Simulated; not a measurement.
# BSiH (singlet): correlated methods under varied settings at distance B2–H3 = 1.186 Å

Aim: run BSiH (singlet) at one geometry under a spread of methods and options, and see what each costs and gives.

The runs use an electronic-structure code, Gaussian basis; the settings change from run to run.

20 further runs of the same task are left out: 2 for a known fault of the program, 16 that didn't finish, 2 set aside as unsound or not needed.

### Step 1. The geometry

The geometry derives from a PBE0/def2-TZVP stationary point (not a proven minimum). One bond is set to the value named and the two fragments are kept rigid.

3 atoms, charge 0, spin multiplicity 1.

Atoms are counted from 1 here; the program's logs count them from 0.

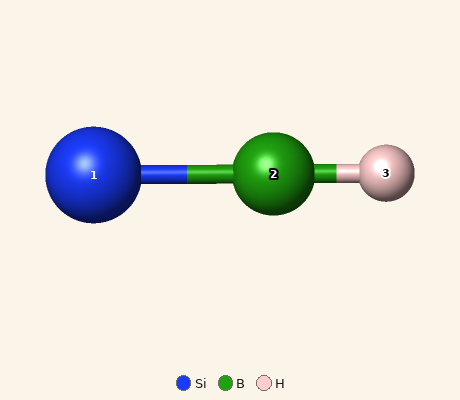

The structure; silicon blue, boron green, hydrogen pink; atoms are numbered from 1 in the order of the file.

Coordinates:

```xyz
3

Si    0.0000    0.0000    1.6588
B     0.0000    0.0000   -0.2364
H     0.0000    0.0000   -1.4224
```

### Step 2. BCCD(T) on RHF/6-31G

Input file in.yaml:

```yaml
crystal:
  periodic: [false, false, false]
  atoms:
    - {symbol: Si, position_ang: [0.000000, 0.000000, 1.658754]}
    - {symbol: B, position_ang: [0.000000, 0.000000, -0.236394]}
    - {symbol: H, position_ang: [0.000000, 0.000000, -1.422360]}
basis:
  gaussian: {orbitals: 6-31G, point_charges: [{charge: -0.50, position_ang: [3.815, -0.757, 0.090]}]}
magnetization: {spin_polarized: false}
correlation: {method: bccd_t, electrons: outside_noble_gas}
```

On the command line:

```console
dft run in.yaml --threads 1 --pin off --events-out ev --progress --plain --max-ram 2393MiB
```

The log of the run:

```text
Functional definition: HF
  name "HF"
  cite "Fock, Z. Phys. 61, 126 (1930) doi:10.1007/BF01340294"
  parent pbe
  exchange = exact_x
  correlation = 0
298 factors; integrals over basis functions are off by at most 2.5e-4 eV
mean field evaluation 1: about -8543.9680 eV, gradient 8.9e0 eV
mean field evaluation 2: about -8543.9689 eV, gradient 8.9e0 eV
mean field evaluation 4: about -8544.4768 eV, gradient 1.2e0 eV
mean field evaluation 8: about -8544.4884 eV, gradient 1.2e-3 eV
mean field evaluation 16: about -8544.4861 eV, gradient 2.8e-1 eV
mean field evaluation 32: about -8544.2340 eV, gradient 5.1e-1 eV
mean field evaluation 64: about -8544.2236 eV, gradient 1.2e0 eV
mean field -8544.48843829 eV, -314.0041584447 hartree, gradient 2.4e-6 eV, S^2 0.000000; 6 other end points of the search recorded, 0 dependent functions left out; unrestricted orbitals would lower it
mean field evaluation 96: about -8545.0466 eV, gradient 1.4e0 eV
determinant -8544.48843829 eV, -314.0041584447 hartree, with singles and doubles -8547.55845915 eV, -314.1169796306 hartree
determinant -8544.23332496 eV, -313.9947832028 hartree, with singles and doubles -8547.32307271 eV, -314.1083293385 hartree
determinant -8544.48843829 eV, -314.0041584447 hartree, with singles and doubles -8547.55975606 eV, -314.1170272909 hartree
determinant -8544.23332496 eV, -313.9947832028 hartree, with singles and doubles -8547.32722055 eV, -314.1084817689 hartree
6 core orbitals not correlated: weight in the atoms' cores, before any rotation towards them, 1.000 or more for the frozen orbitals, at most 0.000 for the correlated occupied ones
reference -8544.48843829 eV, -314.0041584447 hartree; 4, 4 occupied and 14, 14 virtual orbitals, 298 factors
second order -2.33045019 eV of doubles, -0.00000000 eV of singles
cycle   1  -3.06703383 eV  change    4.3e-3 eV  update   1.2e-2
cycle   2  -3.06371004 eV  change    3.3e-3 eV  update   3.0e-3
cycle   3  -3.06370274 eV  change    7.3e-6 eV  update   5.4e-4
cycle   4  -3.06364015 eV  change    6.3e-5 eV  update   1.0e-4
cycle   5  -3.06365833 eV  change   -1.8e-5 eV  update   3.5e-5
cycle   6  -3.06365696 eV  change    1.4e-6 eV  update   2.0e-5
cycle   7  -3.06365040 eV  change    6.6e-6 eV  update   1.5e-5
cycle   8  -3.06364234 eV  change    8.1e-6 eV  update   1.1e-5
cycle   9  -3.06363873 eV  change    3.6e-6 eV  update   6.4e-6
perturbative correction -0.09504862 eV, -0.0034929724 hartree
Total energy: -8547.64712564 eV, -314.1202380638 hartree
```

Run time: 0.33 s. Hardware: 1 thread of Arm Neoverse V2, shared host.

From the report: correlation -3.1587 eV; largest double amplitude 0.19.

### Step 3. CCSDT on RHF/6-31G*

Input file in.yaml:

```yaml
crystal:
  periodic: [false, false, false]
  atoms:
    - {symbol: Si, position_ang: [0.000000, 0.000000, 1.658754]}
    - {symbol: B, position_ang: [0.000000, 0.000000, -0.236394]}
    - {symbol: H, position_ang: [0.000000, 0.000000, -1.422360]}
basis:
  gaussian: {orbitals: "6-31G*", fitting: {mean_field: def2-universal-jkfit}}
magnetization: {spin_polarized: false}
correlation: {method: ccsdt, electrons: all}
```

Same command.

The log of the run:

```text
Functional definition: HF
  name "HF"
  cite "Fock, Z. Phys. 61, 126 (1930) doi:10.1007/BF01340294"
  parent pbe
  exchange = exact_x
  correlation = 0
221 factors; integrals over basis functions are off by at most 7.4e-2 eV
mean field evaluation 1: about -8544.4125 eV, gradient 9.3e0 eV
mean field evaluation 2: about -8544.8917 eV, gradient 3.1e0 eV
mean field evaluation 4: about -8544.9584 eV, gradient 2.8e-1 eV
mean field evaluation 8: about -8544.8917 eV, gradient 3.1e0 eV
mean field evaluation 16: about -8544.9585 eV, gradient 3.6e-1 eV
mean field -8544.95953317 eV, -314.0214708626 hartree, gradient 1.4e-6 eV, S^2 0.000000; 2 other end points of the search recorded, 0 dependent functions left out; unrestricted orbitals would lower it
mean field evaluation 32: about -8545.0610 eV, gradient 5.7e0 eV
reference -8544.95953317 eV, -314.0214708626 hartree; 10, 10 occupied and 26, 26 virtual orbitals, 221 factors
second order -4.00649995 eV of doubles, -0.00000000 eV of singles
cycle   1  -4.57358789 eV  change   -5.7e-1 eV  update   9.1e-2
cycle   2  -5.01965520 eV  change   -4.5e-1 eV  update   4.6e-2
cycle   3  -5.14510015 eV  change   -1.3e-1 eV  update   2.3e-2
cycle   4  -5.13632089 eV  change    8.8e-3 eV  update   1.2e-2
cycle   5  -5.14410123 eV  change   -7.8e-3 eV  update   9.3e-3
cycle   6  -5.15021117 eV  change   -6.1e-3 eV  update   8.4e-3
cycle   7  -5.15051202 eV  change   -3.0e-4 eV  update   7.9e-3
cycle   8  -5.15920811 eV  change   -8.7e-3 eV  update   7.4e-3
cycle   9  -5.17221671 eV  change   -1.3e-2 eV  update   6.7e-3
cycle  10  -5.17694469 eV  change   -4.7e-3 eV  update   5.8e-3
cycle  11  -5.19262683 eV  change   -1.6e-2 eV  update   4.6e-3
cycle  12  -5.20547782 eV  change   -1.3e-2 eV  update   2.7e-3
cycle  13  -5.21269662 eV  change   -7.2e-3 eV  update   1.2e-3
cycle  14  -5.21262509 eV  change    7.2e-5 eV  update   4.3e-4
cycle  15  -5.21233589 eV  change    2.9e-4 eV  update   2.4e-4
cycle  16  -5.21258376 eV  change   -2.5e-4 eV  update   1.3e-4
cycle  17  -5.21248119 eV  change    1.0e-4 eV  update   6.0e-5
cycle  18  -5.21246264 eV  change    1.9e-5 eV  update   3.0e-5
cycle  19  -5.21246913 eV  change   -6.5e-6 eV  update   1.4e-5
cycle  20  -5.21247272 eV  change   -3.6e-6 eV  update   7.1e-6
cycle  21  -5.21246716 eV  change    5.6e-6 eV  update   3.7e-6
cycle  22  -5.21246789 eV  change   -7.3e-7 eV  update   1.2e-6
cycle  23  -5.21246739 eV  change    5.0e-7 eV  update   6.6e-7
cycle  24  -5.21246714 eV  change    2.5e-7 eV  update   3.4e-7
WARN: these amplitudes may be one of several solutions (largest doubles amplitude 0.61, level shift 0.00 eV)
Total energy: -8550.17200031 eV, -314.2130254968 hartree
```

Wall time 9 s (1 thread of Arm Neoverse V2, shared host).

From the report: correlation -5.2125 eV; T1 0.011; largest double amplitude 0.61. The report flags that the cluster equations may have other roots.

### Step 4. CCSD(T)/6-31G

Input file in.yaml:

```yaml
crystal:
  periodic: [false, false, false]
  atoms:
    - {symbol: Si, position_ang: [0.000000, 0.000000, 1.658754]}
    - {symbol: B, position_ang: [0.000000, 0.000000, -0.236394]}
    - {symbol: H, position_ang: [0.000000, 0.000000, -1.422360]}
basis:
  gaussian: {orbitals: 6-31G}
magnetization: {spin_polarized: true, initial_magnetization: 0}
hamiltonian: {xc: {name: PBE}}
correlation: {method: ccsd_t, electrons: all}
scf: {omitted_lower_state_checks: [cluster_reference]}
```

Same command.

The log of the run:

```text
Functional definition: PBE
  name "PBE"
  cite "Perdew, Burke & Ernzerhof, Phys. Rev. Lett. 77, 3865 (1996) doi:10.1103/PhysRevLett.77.3865"
  parent pbe
  parameter kappa = 0.804
  parameter beta = 0.06672455060314922
  exchange = pbe_x(kappa = kappa, mu = beta*pi^2/3)
  correlation = pbe_c(beta = beta)
these checks for a lower state are left out or cut short: cluster_reference
298 factors; integrals over basis functions are off by at most 2.5e-4 eV
mean field evaluation 1: about -8558.2176 eV, gradient 1.1e1 eV
mean field evaluation 2: about -8558.2096 eV, gradient 1.1e1 eV
mean field evaluation 4: about -8559.0524 eV, gradient 3.4e0 eV
mean field evaluation 8: about -8559.1763 eV, gradient 5.8e-1 eV
mean field evaluation 16: about -8559.1744 eV, gradient 5.4e-7 eV
mean field evaluation 32: about -8559.8436 eV, gradient 2.1e-6 eV
mean field evaluation 64: about -8557.9545 eV, gradient 5.6e0 eV
mean field evaluation 96: about -8559.1655 eV, gradient 8.8e-1 eV
mean field evaluation 128: about -8558.4005 eV, gradient 7.2e-1 eV
mean field evaluation 160: about -8559.7168 eV, gradient 2.6e0 eV
mean field -8559.84364192 eV, -314.5684517702 hartree, gradient 1.9e-6 eV, S^2 1.000000; 12 other end points of the search recorded, 0 dependent functions left out
reference -8544.73752975 eV, -314.0133123872 hartree; 10, 10 occupied and 14, 14 virtual orbitals, 298 factors
second order -2.41812538 eV of doubles, -0.23572146 eV of singles
cycle   1  -2.96810076 eV  change   -3.2e-1 eV  update   6.6e-2
cycle   2  -3.14522018 eV  change   -1.8e-1 eV  update   2.9e-2
cycle   3  -3.17407520 eV  change   -2.9e-2 eV  update   1.6e-2
cycle   4  -3.18480650 eV  change   -1.1e-2 eV  update   1.3e-2
cycle   5  -3.20314985 eV  change   -1.8e-2 eV  update   1.1e-2
cycle   6  -3.22323518 eV  change   -2.0e-2 eV  update   7.2e-3
cycle   7  -3.22990004 eV  change   -6.7e-3 eV  update   2.8e-3
cycle   8  -3.23127402 eV  change   -1.4e-3 eV  update   9.1e-4
cycle   9  -3.23109607 eV  change    1.8e-4 eV  update   3.2e-4
cycle  10  -3.23117641 eV  change   -8.0e-5 eV  update   9.6e-5
cycle  11  -3.23114910 eV  change    2.7e-5 eV  update   3.1e-5
cycle  12  -3.23115175 eV  change   -2.6e-6 eV  update   1.0e-5
perturbative correction -0.16358478 eV, -0.0060116297 hartree
WARN: the results are in doubt because among natural orbitals full CI differs from the method by +0.431 eV
Total energy: -8548.13226627 eV, -314.1380666534 hartree
In doubt: among natural orbitals full CI differs from the method by +0.431 eV
Checks for a lower state left out: cluster_reference
```

Wall time 4.5 s (1 thread of Arm Neoverse V2, shared host).

From the report: ⟨S²⟩ of the determinant 1.000 (pure singlet: 0.00); correlation -3.3947 eV; T1 0.012; largest double amplitude 0.27. The determinant is far from a pure spin state, so its energy mixes those of several spin states (harmless only where they are near-degenerate, as at dissociation). The orbitals are Kohn-Sham ones, so correlation energy and T1 don't compare with those on Hartree-Fock orbitals. The program marks this result as in doubt; its last lines say why.

### Step 5. NEVPT4(SD)(2,7)/6-31G

Input file in.yaml:

```yaml
crystal:
  periodic: [false, false, false]
  atoms:
    - {symbol: Si, position_ang: [0.000000, 0.000000, 1.658754]}
    - {symbol: B, position_ang: [0.000000, 0.000000, -0.236394]}
    - {symbol: H, position_ang: [0.000000, 0.000000, -1.422360]}
basis:
  gaussian: {orbitals: 6-31G}
correlation: {method: fic_nevpt4_sd, electrons: outside_noble_gas, active_space: {window: {electrons: 2, orbitals: 7}}}
```

The command is unchanged.

The log of the run:

```text
Functional definition: HF
  name "HF"
  cite "Fock, Z. Phys. 61, 126 (1930) doi:10.1007/BF01340294"
  parent pbe
  exchange = exact_x
  correlation = 0
298 factors; integrals over basis functions are off by at most 2.5e-4 eV
mean field evaluation 1: about -8543.7944 eV, gradient 8.6e0 eV
mean field evaluation 2: about -8543.7953 eV, gradient 8.6e0 eV
mean field evaluation 4: about -8544.2782 eV, gradient 1.1e0 eV
mean field evaluation 8: about -8544.2877 eV, gradient 1.4e-3 eV
mean field evaluation 16: about -8539.3041 eV, gradient 2.4e-3 eV
mean field evaluation 32: about -8539.6889 eV, gradient 2.7e0 eV
mean field -8544.28773863 eV, -313.9967828683 hartree, gradient 4.2e-6 eV, S^2 0.000000; 5 other end points of the search recorded, 0 dependent functions left out; unrestricted orbitals would lower it
reference -8544.28773863 eV, -313.9967828683 hartree; 10, 10 occupied and 14, 14 virtual orbitals, 298 factors
state -8545.22200877 eV, -314.0311166629 hartree
state -8545.22200877 eV, -314.0311166629 hartree; corrected -8547.43959890 eV, -314.1126115971 hartree
WARN: 1 active orbitals are nearly empty or full. The corrections depend on them more than the energy does, and are more stable in an active space without them
Total energy: -8547.43959890 eV, -314.1126115971 hartree
```

It took 1.3 s on 1 thread of Arm Neoverse V2, shared host.

From the report: 18 determinants; active occupations 0.95, 0.95, 0.05, 0.05, 0.00, 0.00, 0.00. The report marks this result as in doubt.

### Step 6. CCSDT(Q)/6-31G

Edit in.yaml of step 5 so:

```diff
@@ -8,2 +8,5 @@
   gaussian: {orbitals: 6-31G}
-correlation: {method: fic_nevpt4_sd, electrons: outside_noble_gas, active_space: {window: {electrons: 2, orbitals: 7}}}
+magnetization: {spin_polarized: false}
+hamiltonian: {xc: {name: PBE}, pseudopotentials: {relativity: none}}
+correlation: {method: ccsdt_q, electrons: all, diis_vectors: 12}
+output: {forces: true}
```

Launched as before.

The log of the run:

```text
Functional definition: PBE
  name "PBE"
  cite "Perdew, Burke & Ernzerhof, Phys. Rev. Lett. 77, 3865 (1996) doi:10.1103/PhysRevLett.77.3865"
  parent pbe
  parameter kappa = 0.804
  parameter beta = 0.06672455060314922
  exchange = pbe_x(kappa = kappa, mu = beta*pi^2/3)
  correlation = pbe_c(beta = beta)
487 factors; integrals over basis functions are off by at most 1.5e-7 eV
mean field evaluation 1: about -8558.2176 eV, gradient 1.5e1 eV
mean field evaluation 2: about -8558.2095 eV, gradient 1.5e1 eV
mean field evaluation 4: about -8559.0525 eV, gradient 4.9e0 eV
mean field evaluation 8: about -8559.1764 eV, gradient 8.3e-1 eV
mean field evaluation 16: about -8559.1743 eV, gradient 8.1e-7 eV
mean field evaluation 32: about -8555.6061 eV, gradient 6.5e-3 eV
mean field evaluation 64: about -8559.1804 eV, gradient 8.3e-3 eV
mean field -8559.17431774 eV, -314.5438545604 hartree, gradient 4.3e-6 eV, S^2 0.000000; 5 other end points of the search recorded, 0 dependent functions left out; unrestricted orbitals would lower it
unrestricted determinant -8545.01961825 eV, -314.0236789483 hartree, S^2 1.0000
reference -8544.01906235 eV, -313.9869091972 hartree; 10, 10 occupied and 14, 14 virtual orbitals, 487 factors
second order -2.65268113 eV of doubles, -0.22879896 eV of singles
cycle   1  -3.20749793 eV  change   -3.3e-1 eV  update   8.0e-2
cycle   2  -3.48273348 eV  change   -2.8e-1 eV  update   3.9e-2
cycle   3  -3.58978970 eV  change   -1.1e-1 eV  update   2.0e-2
cycle   4  -3.58627480 eV  change    3.5e-3 eV  update   9.4e-3
cycle   5  -3.58972764 eV  change   -3.5e-3 eV  update   7.0e-3
cycle   6  -3.59363530 eV  change   -3.9e-3 eV  update   6.3e-3
cycle   7  -3.59320474 eV  change    4.3e-4 eV  update   5.8e-3
cycle   8  -3.59618977 eV  change   -3.0e-3 eV  update   5.5e-3
cycle   9  -3.60037270 eV  change   -4.2e-3 eV  update   5.2e-3
cycle  10  -3.60759445 eV  change   -7.2e-3 eV  update   4.9e-3
cycle  11  -3.62098632 eV  change   -1.3e-2 eV  update   3.9e-3
cycle  12  -3.63214789 eV  change   -1.1e-2 eV  update   2.4e-3
cycle  13  -3.63187065 eV  change    2.8e-4 eV  update   1.2e-3
cycle  14  -3.63243398 eV  change   -5.6e-4 eV  update   5.0e-4
cycle  15  -3.63316621 eV  change   -7.3e-4 eV  update   2.3e-4
cycle  16  -3.63335687 eV  change   -1.9e-4 eV  update   1.2e-4
cycle  17  -3.63332818 eV  change    2.9e-5 eV  update   5.3e-5
cycle  18  -3.63329671 eV  change    3.1e-5 eV  update   2.0e-5
cycle  19  -3.63331324 eV  change   -1.7e-5 eV  update   1.0e-5
cycle  20  -3.63330811 eV  change    5.1e-6 eV  update   4.0e-6
cycle  21  -3.63330978 eV  change   -1.7e-6 eV  update   1.9e-6
perturbative correction -0.04257107 eV, -0.0015644580 hartree
WARN: these amplitudes may be one of several solutions (largest doubles amplitude 0.59, level shift 0.00 eV)
the calculation of the forces begins
Total energy: -8547.69494320 eV, -314.1219953270 hartree
Atom 0 at     0.000000     0.000000     1.658754 Å, force    -0.000000    -0.000000     1.402597 eV/Å
Atom 1 at     0.000000     0.000000    -0.236394 Å, force    -0.000000    -0.000000    -1.120423 eV/Å
Atom 2 at     0.000000     0.000000    -1.422360 Å, force     0.000000     0.000000    -0.282174 eV/Å
Dipole moment:     0.000000     0.000000    -0.222655 e Å
```

It took 41 s on 1 thread of Arm Neoverse V2, shared host; peak memory 0.43 GiB.

From the report: correlation -3.6759 eV; T1 0.010; largest double amplitude 0.59. The orbitals are Kohn-Sham ones, so correlation energy and T1 don't compare with those on Hartree-Fock orbitals. The report flags that the cluster equations may have other roots.

### Step 7. All runs side by side

Where basis and cores are those of an earlier FCI/6-31G run (-8547.5739 eV), and the state is the same kind, the miss against it is given. † marks a result that the program doubts.

```tsv
level	correlated	functions	energy (eV)	from FCI (meV)	time
BCCD(T) on RHF/6-31G (beside a point charge)	outside noble gas	24	-8547.6471		0.33 s
CCSDT on RHF/6-31G* †	all	36	-8550.1720		9 s
CCSD(T)/6-31G (on PBE orbitals) †	all	24	-8548.1323		4.5 s
NEVPT4(SD)(2,7)/6-31G †	outside noble gas	24	-8547.4396	134.3	1.3 s
CCSDT(Q)/6-31G (on PBE orbitals) †	all	24	-8547.6949		41 s
```

### Step 8. What came out

| quantity | value |
| --- | --- |
| runs | 5 |
| quickest | BCCD(T) on RHF/6-31G (beside a point charge), 0.33 s |
| slowest | CCSDT(Q)/6-31G (on PBE orbitals) †, 41 s |

What this shows: Total energies in different bases, with other cores or another treatment of relativity can't be set against each other. CCSDT(Q)/6-31G (on PBE orbitals) † took 123 times as long as BCCD(T) on RHF/6-31G (beside a point charge); the jobs differ in more than the method.
